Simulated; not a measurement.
# ZnSe (Stilleite, F-43m): modes against biaxial strain in the (001) plane

Aim: how do the optical modes of ZnSe (Stilleite, F-43m) shift and split under this strain?

Calculated with an electronic-structure code; DFT PBE, scalar-relativistic, plane waves, PAW; PAW set soft_1.

### 1. Set-up

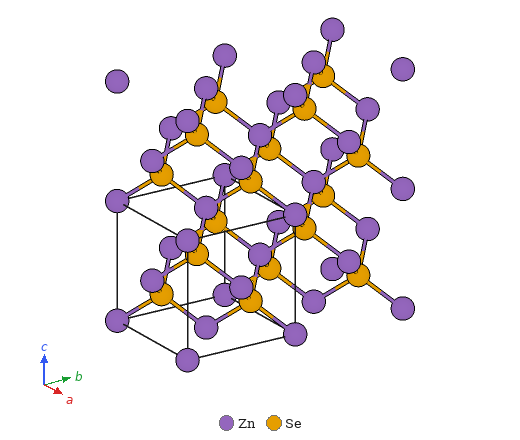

Start, viewed from a free direction; zinc purple, selenium orange. 1×2×2 cells are drawn. This picture shows the conventional cell, with its axes. Bonds to atoms that aren't drawn are left out. Some periodic images of atoms are drawn too.

### 2. Relaxation

Harmonic phonons are second derivatives at a point where the forces vanish, and they are wanted at zero stress, so atoms and cell are relaxed first.

input.yaml

```yaml
crystal:
  lattice:
    - [0.0, 2.8338, 2.8338]
    - [2.8338, 0.0, 2.8338]
    - [2.8338, 2.8338, 0.0]
  atoms:
    - { symbol: Zn, position: [0.0, 0.0, 0.0] }
    - { symbol: Se, position: [0.75, 0.75, 0.75] }
kpoints:
  mp_grid: { grid: [8, 8, 8] }
hamiltonian:
  xc: pbe
  pseudopotentials: { kind: paw, paw: { folder: soft_1 } }
scf:
  occupations: { method: gaussian, width: 0.02 }
output:
  forces: true
  stress: true
  eigenvalues: true
  write_density: true
  write_potential: true
  elf: true
  volumetric_format: npy
relax:
  adjacent_minimum: "off"
  f_tol: 0.005
  max_steps: 80
  cell: { stress_tol: 0.05 }
```

Launch:

```bash
$ dft run input.yaml --threads 4 --pin off --max-ram 10240MiB --backend cpu --events-out ev --progress --plain --runs-dir out
```

Numbers of over 12 decimals in the logs are rounded to 6 here.

The program printed:

```text
Engine: dft, x86_64-unknown-linux-gnu
Pseudopotentials: kind: paw
Pseudopotential: Zn, paw, valence charge 12, recommended cutoff 420 eV (normal), soft_1/Zn.paw
Pseudopotential: Se, paw, valence charge 16, recommended cutoff 420 eV (normal), soft_1/Se.paw
Functional definition: PBE
  parameter kappa = 0.804
  parameter beta = 0.066725
  exchange = pbe_x(kappa = kappa, mu = beta*pi^2/3)
  correlation = pbe_c(beta = beta)
Crystal: 2 atoms, lattice volume = 45.513 Å³
Basis set: ecut = 420 eV, 893 PW (Γ), exchange–correlation on 54×54×54 points (8 copies of the dense FFT grid, shifted against one another)
Bands: 18, of which v1, the nominal top of the filled ones, is band 14 counted from 1 (13 counted from 0)
Symmetry: 24 space group operations
Space group: F-43m (ITA 216), of the structure as read, at distance tolerance 3.6e-5 Å
k-points: 29 of 512 (time reversal used)
Non-local potential: Zn, projectors of the file, l = 0: 2, l = 1: 2, l = 2: 3, l = 3: 1
Non-local potential: Se, projectors of the file, l = 0: 2, l = 1: 2, l = 2: 3, l = 3: 1
PAW form: soft (Blöchl's): semilocal exchange-correlation on the pseudo side does not see the compensation charge
PAW one-centre angular grid: Zn, 590 points (default); XC on 64 Gauss nodes
PAW one-centre angular grid: Se, 590 points (default); XC on 64 Gauss nodes
Initial density: superposition of atomic densities (chi_scale 0.1, normalization cell, long waves kept (reshape's long-wave potential 0.00 eV rms))
Initial wavefunctions: pseudopotential atomic-orbital guess
Functional: x = pbe(κ = 0.804, μ = 0.219515), c = pbe(β = 0.066725)
SCF iter   1: F=—  HF=-8789.872802 eV  |F-HF|=—  |Δ(HF+E_count)|=         —  Δρ=6.16e-2  dr2=1.06e0  ethr=3.10e-3  ⟨swp⟩=6.2  Hψ=2843  notcnv=0
preconditioner: auto → none  [insulator: Δε(μ)=1.156 eV  Ē_g=12.790 eV  σ=0.020 eV  W_gap=1.00  n_scr=14 (ndim 8)  ℏωp=23.4 eV  f_vac=0.060  D(μ)=0.00/eV (n_scr^D=0)  ε∞_Penn≈4.3]
SCF iter   2: F=—  HF=-8789.629472 eV  |F-HF|=—  |Δ(HF+E_count)|=   2.43e-1  Δρ=2.57e-2  dr2=1.99e-1  ethr=3.10e-3  ⟨swp⟩=3.0  Hψ=1208  notcnv=0
SCF iter   3: F=—  HF=-8789.542984 eV  |F-HF|=—  |Δ(HF+E_count)|=   8.65e-2  Δρ=1.23e-2  dr2=3.65e-2  ethr=7.12e-4  ⟨swp⟩=2.1  Hψ=1104  notcnv=0
SCF iter   4: F=—  HF=-8789.537417 eV  |F-HF|=—  |Δ(HF+E_count)|=   5.57e-3  Δρ=2.80e-3  dr2=2.07e-3  ethr=1.30e-4  ⟨swp⟩=2.0  Hψ=1104  notcnv=0
SCF iter   5: F=—  HF=-8789.537706 eV  |F-HF|=—  |Δ(HF+E_count)|=   2.89e-4  Δρ=1.03e-3  dr2=3.13e-4  ethr=7.38e-6  ⟨swp⟩=2.0  Hψ=899  notcnv=0
SCF iter   6: F=—  HF=-8789.537788 eV  |F-HF|=—  |Δ(HF+E_count)|=   8.19e-5  Δρ=7.90e-5  dr2=2.18e-6  ethr=1.12e-6  ⟨swp⟩=2.0  Hψ=940  notcnv=0
SCF iter   7: F=—  HF=-8789.537789 eV  |F-HF|=—  |Δ(HF+E_count)|=   5.53e-7  Δρ=3.62e-5  dr2=5.31e-7  ethr=7.80e-9  ⟨swp⟩=2.0  Hψ=928  notcnv=0
SCF iter   8: F=-8789.537788 eV  HF=-8789.537788 eV  |F-HF|=3.81e-8  |Δ(HF+E_count)|=   1.33e-7  Δρ=1.39e-5  dr2=4.77e-8  ethr=3.57e-10  ⟨swp⟩=6.1  Hψ=3560  notcnv=0
SCF 1 converged in 8 iterations: F = -8789.537788 eV  dr2 = 4.77e-8
  greatest PAW one-centre occupation: 1.000 electrons in one spin orbital (limit 2), on the Se atom at site 1 (counted from 0), in its partial waves of l = 2
relax step   1: F+E_penalty+E_count = -8789.53778842 eV  Δ(F+E_penalty+E_count) = +0.000e0 eV  max|allowed force component| = 1.093e-16 eV/Å  Δτ_max = 0.0000 Å  P = +2.105 GPa  Ω = 45.513 Å³  (8 SCF iters, dr2 threshold 1.00e-7 eV, accepted)
Crystal: 2 atoms, lattice volume = 46.675 Å³
Basis set: ecut = 420 eV, 941 PW (Γ), exchange–correlation on 54×54×54 points (8 copies of the dense FFT grid, shifted against one another)
Initial density: handed on by an earlier stage of this run
Initial wavefunctions: those handed on with the density
iter 1 solved again at ethr=1.50e-6 eV; its pass at ethr=3.10e-3 eV (dr2=4.20e-4 eV) is discarded
SCF iter   1: F=—  HF=-8789.546819 eV  |F-HF|=—  |Δ(HF+E_count)|=         —  Δρ=8.24e-4  dr2=4.10e-4  ethr=1.50e-6  ⟨swp⟩=2.0  Hψ=3567  notcnv=0
preconditioner: auto → none  [insulator: Δε(μ)=1.192 eV  Ē_g=11.781 eV  σ=0.020 eV  W_gap=1.00  n_scr=14 (ndim 8)  ℏωp=23.1 eV  f_vac=0.127  D(μ)=0.00/eV (n_scr^D=0)  ε∞_Penn≈4.8]
SCF iter   2: F=—  HF=-8789.546750 eV  |F-HF|=—  |Δ(HF+E_count)|=   6.83e-5  Δρ=4.64e-4  dr2=6.81e-5  ethr=1.46e-6  ⟨swp⟩=2.0  Hψ=794  notcnv=0
SCF iter   3: F=—  HF=-8789.546755 eV  |F-HF|=—  |Δ(HF+E_count)|=   4.32e-6  Δρ=2.39e-4  dr2=2.21e-5  ethr=2.43e-7  ⟨swp⟩=2.0  Hψ=754  notcnv=0
SCF iter   4: F=—  HF=-8789.546751 eV  |F-HF|=—  |Δ(HF+E_count)|=   3.17e-6  Δρ=7.86e-5  dr2=1.43e-6  ethr=7.90e-8  ⟨swp⟩=2.0  Hψ=754  notcnv=0
SCF iter   5: F=-8789.546752 eV  HF=-8789.546752 eV  |F-HF|=3.52e-8  |Δ(HF+E_count)|=   2.97e-7  Δρ=1.70e-5  dr2=1.03e-7  ethr=7.14e-10  ⟨swp⟩=6.9  Hψ=3505  notcnv=0
SCF 2 converged in 5 iterations: F = -8789.546752 eV  dr2 = 1.03e-7
relax step   2: F+E_penalty+E_count = -8789.54675182 eV  Δ(F+E_penalty+E_count) = -8.963e-3 eV  max|allowed force component| = 5.349e-17 eV/Å  Δτ_max = 0.0000 Å  P = +0.531 GPa  Ω = 46.675 Å³  energy of the carried Pulay correction = -4.627e-4 eV  (5 SCF iters, dr2 threshold 2.00e-7 eV, accepted)
Crystal: 2 atoms, lattice volume = 47.080 Å³
iter 1 solved again at ethr=2.70e-7 eV; its pass at ethr=3.10e-3 eV (dr2=7.56e-5 eV) is discarded
SCF iter   1: F=—  HF=-8789.547303 eV  |F-HF|=—  |Δ(HF+E_count)|=         —  Δρ=2.79e-4  dr2=4.76e-5  ethr=2.70e-7  ⟨swp⟩=3.1  Hψ=3259  notcnv=0
preconditioner: auto → none  [insulator: Δε(μ)=1.153 eV  Ē_g=11.746 eV  σ=0.020 eV  W_gap=1.00  n_scr=14 (ndim 8)  ℏωp=23.0 eV  f_vac=0.127  D(μ)=0.00/eV (n_scr^D=0)  ε∞_Penn≈4.8]
SCF iter   2: F=—  HF=-8789.547300 eV  |F-HF|=—  |Δ(HF+E_count)|=   3.55e-6  Δρ=1.63e-4  dr2=8.30e-6  ethr=1.70e-7  ⟨swp⟩=2.0  Hψ=694  notcnv=0
SCF iter   3: F=—  HF=-8789.547300 eV  |F-HF|=—  |Δ(HF+E_count)|=   5.61e-7  Δρ=7.91e-5  dr2=2.53e-6  ethr=2.97e-8  ⟨swp⟩=2.0  Hψ=754  notcnv=0
SCF iter   4: F=-8789.547300 eV  HF=-8789.547300 eV  |F-HF|=4.26e-8  |Δ(HF+E_count)|=   1.94e-7  Δρ=2.78e-5  dr2=1.79e-7  ethr=7.14e-10  ⟨swp⟩=6.9  Hψ=3651  notcnv=0
SCF 3 converged in 4 iterations: F = -8789.547300 eV  dr2 = 1.79e-7
relax step   3: F+E_penalty+E_count = -8789.54730020 eV  Δ(F+E_penalty+E_count) = -5.484e-4 eV  max|allowed force component| = 5.580e-17 eV/Å  Δτ_max = 0.0000 Å  P = +0.031 GPa  Ω = 47.080 Å³  energy of the carried Pulay correction = -6.195e-4 eV  (4 SCF iters, dr2 threshold 2.00e-7 eV, accepted)
Basis set: ecut = 420 eV, 941 PW (Γ), exchange–correlation on 60×60×60 points (8 copies of the dense FFT grid, shifted against one another)
Initial wavefunctions: pseudopotential atomic-orbital guess (no wavefunctions were taken with the density)
iter 1 solved again at ethr=1.30e-7 eV; its pass at ethr=3.10e-3 eV (dr2=3.65e-5 eV) is discarded
SCF iter   1: F=—  HF=-8789.537978 eV  |F-HF|=—  |Δ(HF+E_count)|=         —  Δρ=8.39e-4  dr2=1.60e-5  ethr=1.30e-7  ⟨swp⟩=3.0  Hψ=4334  notcnv=0
preconditioner: auto → none  [insulator: Δε(μ)=1.158 eV  Ē_g=11.755 eV  σ=0.020 eV  W_gap=1.00  n_scr=14 (ndim 8)  ℏωp=23.0 eV  f_vac=0.129  D(μ)=0.00/eV (n_scr^D=0)  ε∞_Penn≈4.8]
SCF iter   2: F=—  HF=-8789.545335 eV  |F-HF|=—  |Δ(HF+E_count)|=   7.36e-3  Δρ=4.19e-4  dr2=3.74e-6  ethr=5.72e-8  ⟨swp⟩=2.0  Hψ=877  notcnv=0
SCF iter   3: F=—  HF=-8789.547592 eV  |F-HF|=—  |Δ(HF+E_count)|=   2.26e-3  Δρ=1.47e-4  dr2=6.23e-7  ethr=1.34e-8  ⟨swp⟩=2.0  Hψ=859  notcnv=0
SCF iter   4: F=—  HF=-8789.547891 eV  |F-HF|=—  |Δ(HF+E_count)|=   2.99e-4  Δρ=3.10e-5  dr2=1.22e-7  ethr=2.23e-9  ⟨swp⟩=2.4  Hψ=891  notcnv=0
SCF iter   5: F=—  HF=-8789.547899 eV  |F-HF|=—  |Δ(HF+E_count)|=   8.77e-6  Δρ=1.43e-5  dr2=5.26e-8  ethr=4.37e-10  ⟨swp⟩=2.0  Hψ=782  notcnv=0
SCF iter   6: F=—  HF=-8789.547899 eV  |F-HF|=—  |Δ(HF+E_count)|=   2.50e-8  Δρ=2.48e-6  dr2=1.06e-9  ethr=1.88e-10  ⟨swp⟩=2.0  Hψ=734  notcnv=0
SCF iter   7: F=—  HF=-8789.547899 eV  |F-HF|=—  |Δ(HF+E_count)|=   4.94e-8  Δρ=5.83e-7  dr2=5.92e-11  ethr=3.80e-12  ⟨swp⟩=2.0  Hψ=782  notcnv=0
SCF iter   8: F=-8789.547899 eV  HF=-8789.547899 eV  |F-HF|=1.64e-11  |Δ(HF+E_count)|=   3.67e-9  Δρ=1.03e-7  dr2=8.73e-12  ethr=1.00e-12  ⟨swp⟩=6.0  Hψ=2319  notcnv=0
SCF 4 converged in 8 iterations: F = -8789.547899 eV  dr2 = 8.73e-12
relax step   4: F+E_penalty+E_count = -8789.54789938 eV  Δ(F+E_penalty+E_count) = -5.992e-4 eV  max|allowed force component| = 4.510e-17 eV/Å  Δτ_max = 0.0000 Å  P = +0.029 GPa  Ω = 47.080 Å³  stress off target by 2.88e-2 GPa  SCF on the basis re-selected at this cell (its energy is not comparable with the rows above)  (8 SCF iters)
basis re-selected at this cell: Δ(F+E_penalty+E_count) = -5.992e-4 eV, ΔP = -0.002 GPa vs the last step (what re-selecting the basis moved, of the pressure what is left beyond the Pulay correction that the steps carried, after the strain that the cell walked since its last selection, with what the two solves' SCF thresholds leave and, on support functions, any second-order correction that the steps lacked; it is no measure of the basis error at this ecutwfc). The dense FFT grid was sized anew with the basis: this SCF ran on 30×30×30 points, the steps before it on 27×27×27, so part of this shift can come from that change (see relax.cell in the input reference). [rest of the remark cut]
SCF converged after 8 iterations
Free energy (F): -8789.547899 eV
Harris-Foulkes:  -8789.547899 eV  (|F-HF|=1.64e-11)
Internal energy: -8789.547899 eV  (E = F + TS)
E sigma→0 (E₀):  -8789.547899 eV
Fermi energy:    6.669973 eV
--- Per-component energies (eV) ---
  E_band       = -398.135080
  E_kinetic    = 257.385905
  E_local      = -4890.697316  (includes V_loc(G=0)·N_el)
  E_nonlocal   = 466.264029
  E_hartree    = 2259.346393
  E_xc         = -163.119555
  E_vxc        = -140.837957  (∫ρ·V_xc dr)
  E_paw        = -4028.304619  (= ΣΔE_a)
  E_vpaw       = -608.942093  (= ΣTr[D̂ρ^β])
  E_aug_tail   = -0.000621  (compensation charges beyond the density's cutoff)
  E_ewald      = -2690.422114
  E_smearing   = -0.000000  (= −TS)
  E_closure    = -0.000000  (closes the sum)
  Σ components = -8789.547899   (vs F -8789.547899, Δ=0.00e0)
--- Forces (eV/Å), atoms counted from 1 ---
  atom   1  Zn    -0.00000000     0.00000000     0.00000000
  atom   2  Se     0.00000000    -0.00000000    -0.00000000
  max |Σ_I F_I| component: 8.56e-17 eV/Å
--- Stress (GPa, compression-positive) ---
        0.028788       0.000000       0.000000
        0.000000       0.028788       0.000000
        0.000000       0.000000       0.028788
  P = ⅓ Tr σ = 0.0288 GPa (0.288 kbar)
--- Band table (eV; the first three rows and the last of 29) ---
  k-point 0: bands = [... 10 lower, 0.0092, 6.0942, 6.0942, 6.0942, 7.2454, 11.9113, 11.9113, 11.9113]
  k-point 1: bands = [... 10 lower, 0.0080, 4.7983, 5.9515, 5.9515, 8.2398, 11.8267, 12.1537, 12.1537]
  k-point 2: bands = [... 10 lower, 0.0094, 3.1344, 5.6451, 5.6451, 8.7493, 12.5218, 12.5218, 12.5605]
  k-point 28: bands = [... 10 lower, 0.2833, 1.5714, 3.4699, 3.5867, 11.4819, 11.5777, 12.9862, 13.8100]
--- Relaxed structure (3 steps of the walk, 3 accepted, 1 SCFs on fresh bases) ---
  F+E_penalty+E_count = -8789.54789938 eV   max|allowed force component| = 4.510e-17 eV/Å   (the final SCF, on the basis selected at the relaxed cell)
  cell:  # Å, volume = 47.0798 Å³
    - [0, 2.865947, 2.865947]
    - [2.865947, 0, 2.865947]
    - [2.865947, 2.865947, 0]
  atoms:
    - { symbol: Zn, position: [0, 0, 0] }
    - { symbol: Se, position: [0.750000, 0.750000, 0.750000] }
```

Wall time 9.2 s (4 threads of AMD EPYC (Zen 3), shared host); peak memory 0.4 GiB; 22 s of CPU time.

Relaxation path:

```
step  energy less that of the first step (eV)  largest force component (eV/Å)  pressure (GPa)  volume (Å³)
   1                                   0.0000                          0.0000            2.11        45.51
   2                                  -0.0090                          0.0000            0.53        46.67
   3                                  -0.0095                          0.0000            0.03        47.08
  4*                                  -0.0101                          0.0000            0.03        47.08
```

Relaxation steps marked * repeat the geometry before them on a plane-wave basis chosen anew for their cell, so energy and pressure can jump there.

The run keeps the 24 symmetry operations that it works with, so distortions that break them were not tested.

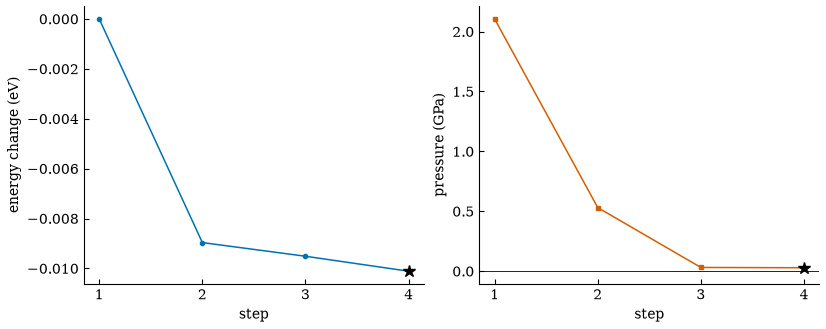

Energy and pressure along the relaxation. Stars mark steps on a basis chosen anew.

```csv
"conventional cell, symmetrised",before,after,change
a (Å),5.668,5.732,+1.1 %
b (Å),5.668,5.732,+1.1 %
c (Å),5.668,5.732,+1.1 %
volume (Å³/atom),22.76,23.54,+3.4 %
```

Final coordinates:

```
Zn Se
1.0
     0.00000    2.86595    2.86595
     2.86595    0.00000    2.86595
     2.86595    2.86595    0.00000
Zn Se
1 1
Direct
  0.00000 0.00000 0.00000
  0.75000 0.75000 0.75000
```

Numbers from this step:

```
pressure          : 0.02879 GPa
gap on the k-mesh : 1.151 eV
volume per atom   : 23.54 Å³
```

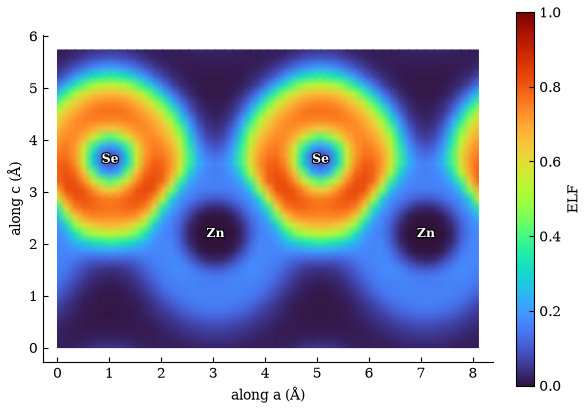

ELF in the ac plane of a cell with a along [110], b along [-110] and c along [001] of the cube at fractional y = 0.000, with atoms of Zn and Se within 0.2 Å of it. It is the smooth field of the valence electrons, not physical close to the nuclei. The map starts off the cell's origin, so that atoms lie inside it.

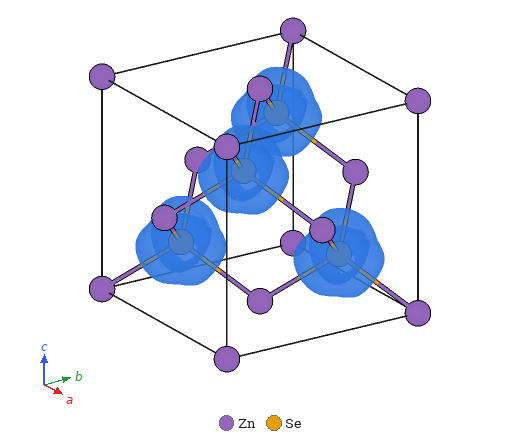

Surface of ELF = 0.74. Bonds to atoms that aren't drawn are left out.

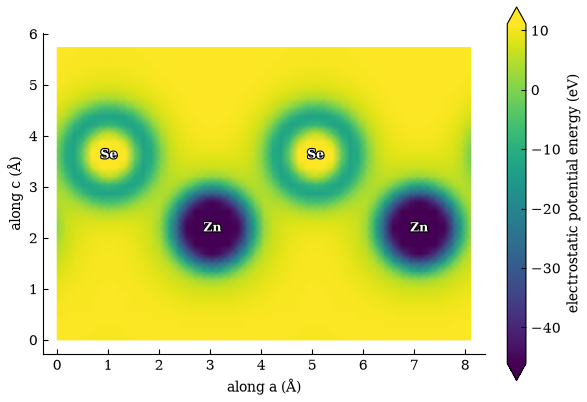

Electrostatic potential energy in the ac plane of a cell with a along [110], b along [-110] and c along [001] of the cube at fractional y = 0.000, with atoms of Zn and Se within 0.2 Å of it. With pseudopotentials it is smooth inside the atoms' cores, unlike the true potential. The map starts off the cell's origin, so that atoms lie inside it.

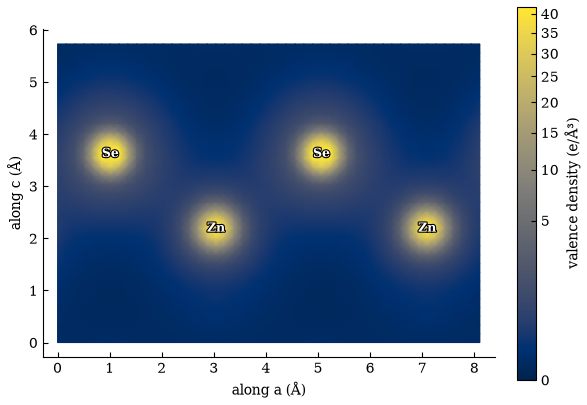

Valence density in the ac plane of a cell with a along [110], b along [-110] and c along [001] of the cube at fractional y = 0.000, with atoms of Zn and Se within 0.2 Å of it. It is the smooth field of the valence electrons, not physical close to the nuclei. The map starts off the cell's origin, so that atoms lie inside it. The colour scale is stretched toward low values.

In this step the volume went from 22.76 to 23.54 Å³/atom.

### 3. Tight relaxation

A first tight relaxation and response on 8×8×8 k points, not shown, drew a warning on the mesh, so the tight relaxation is repeated on 12×12×12 points.

input.yaml

```yaml
crystal:
  lattice:
    - [0.0, 2.8663145182, 2.8663145182]
    - [2.8663145182, 0.0, 2.8663145182]
    - [2.8663145182, 2.8663145182, 0.0]
  atoms:
    - { symbol: Zn, position: [0.0, 0.0, 0.0] }
    - { symbol: Se, position: [0.75, 0.75, 0.75] }
kpoints:
  mp_grid: { grid: [12, 12, 12] }
hamiltonian:
  xc: pbe
  pseudopotentials: { kind: paw, paw: { folder: soft_1 } }
scf:
  occupations: { method: fixed }
output:
  forces: true
  stress: true
  eigenvalues: true
relax:
  adjacent_minimum: "off"
  f_tol: 0.001
  max_steps: 60
  cell: { stress_tol: 0.01 }
```

The program printed:

```text
[...]
Crystal: 2 atoms, lattice volume = 47.098 Å³
Basis set: ecut = 420 eV, 941 PW (Γ), exchange–correlation on 60×60×60 points (8 copies of the dense FFT grid, shifted against one another)
Bands: 18, of which v1, the nominal top of the filled ones, is band 14 counted from 1 (13 counted from 0)
Symmetry: 24 space group operations
[...]
k-points: 72 of 1728 (time reversal used)
[...]
k-point 71: bands = [... 10 lower, 0.2790, 1.5679, 3.4660, 3.5829, 11.4747, 11.5723, 12.9802, 13.8046]
--- Relaxed structure (1 steps of the walk, 1 accepted, 1 SCFs on fresh bases) ---
[...]
cell:  # Å, volume = 47.0979 Å³
    - [0.0, 2.8663145182, 2.8663145182]
    - [2.8663145182, 0.0, 2.8663145182]
    - [2.8663145182, 2.8663145182, 0.0]
  atoms:
    - { symbol: Zn, position: [0.0, 0.0, 0.0] }
    - { symbol: Se, position: [0.750000, 0.750000, 0.750000] }
[key lines of the parts left out:]
SCF converged after 6 iterations
Free energy (F): -8789.548652 eV
Fermi energy:    6.088519 eV
P = ⅓ Tr σ = 0.0071 GPa (0.071 kbar)
```

Run time: 7.6 s. Hardware: 4 threads; peak memory 0.44 GiB; 26 s of CPU time.

Little changed from the start: no atom moved by 0.005 Å and no cell edge by 0.1 %.

Numbers from this step:

```
pressure          : 0.007079 GPa
gap on the k-mesh : 1.150 eV
volume per atom   : 23.55 Å³
```

The forces vanish by symmetry and the pressure is 0.007 GPa, within the tolerances set. The cell now holds 23.55 Å³/atom.

(Continued in part 2 of 3.)

[Logs are printed without paths, hosts, clocks, repeated set-up lines and the standing remarks that a program may print on its own settings, such as how far it seeks lower states.]

[Hosts, paths, dates, database ids (printed as entryN), source tags and the programs' standing remarks are cut or masked in the printed files.]
